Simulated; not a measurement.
# What the image correction does: F_i in BaSnF₆

An F interstitial, placed in a void with 4 neighbours (F_i) in BaSnF₆ (R3̄), in a supercell of 64 atoms. The energies are PBEsol results of an electronic-structure code. The same total energies are turned into formation energies twice: with the image charges screened by the host's static dielectric constant, and with no image correction.

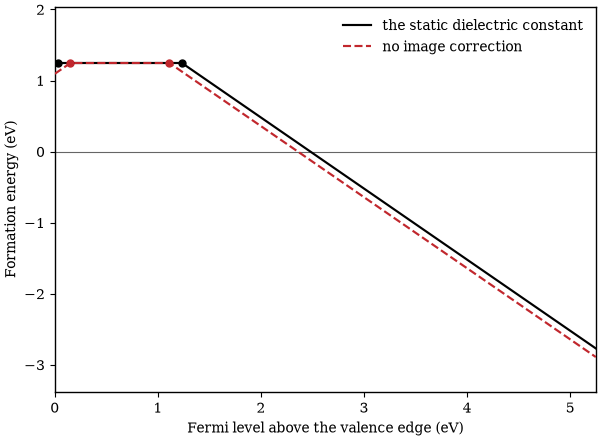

| charge state | static dielectric constant (eV) | no image correction (eV) | difference (eV) |
| --- | --- | --- | --- |
| +1 | 1.22 | 1.09 | −0.12 |
| 0 | 1.25 | 1.25 | 0.00 |
| −1 | 2.48 | 2.36 | −0.12 |

A very large dielectric constant was given, which removes the image correction; the state −1 shifts down by 0.12 eV, while the neutral one stays. ε(+1/0) moves from 0.03 to 0.15 eV above the valence edge. Energies are for the Fermi level at the valence edge, with pure elements as references.

Unless a measurement is named, the values are calculated.

Measured cost of this study's runs, whether or not they are used above, all on 4 threads of Arm Neoverse V1, shared host:

| run | level | formula | atoms | charge | k-mesh | cutoff | runs | wall time |
| --- | --- | --- | --- | --- | --- | --- | --- | --- |
| relaxation of atoms | PBEsol | Ba8Sn8F49 | 65 | -1 | 1×1×1 | 420 eV | 1 | 3.5 min |
| relaxation of atoms | PBEsol, spin-polarised | Ba8Sn8F49 | 65 | 0 | 1×1×1 | 420 eV | 1 | 7.6 min |
| relaxation of atoms | PBEsol | Ba8Sn8F49 | 65 | +1 | 1×1×1 | 420 eV | 1 | 5.6 min |
| relaxation of atoms and bands | PBEsol | BaSnF6 | 8 | 0 | 2×2×2 | 420 eV | 1 | 5.7 s |
| SCF, from a saved state | PBEsol | Ba8Sn8F49 | 65 | -1 | 2×2×2 | 420 eV | 1 | 2.5 min |
| SCF, from a saved state | PBEsol, spin-polarised | Ba8Sn8F49 | 65 | 0 | 2×2×2 | 420 eV | 2 | 5.8 to 8.1 min each |
| SCF and fields at the nuclei, from a saved state | PBEsol, spin-polarised | Ba8Sn8F49 | 65 | 0 | 2×2×2 | 420 eV | 1 | 4.6 min |
| SCF, from a saved state | PBEsol | Ba8Sn8F49 | 65 | +1 | 2×2×2 | 420 eV | 1 | 2.3 min |
| SCF and bands | PBEsol | BaSnF6 | 8 | 0 | 4×4×4 | 420 eV | 1 | 5.8 s |
| place-levels (post-processing) | PBEsol | Ba8Sn8F49 | 65 | 0 | – | – | 1 | 0.34 s |
| place-levels (post-processing) (altered settings) | PBEsol | Ba8Sn8F49 | 65 | 0 | – | – | 1 | 0.33 s |

Each time is that of one step. Some steps read the files of earlier runs, which need not all be listed here.
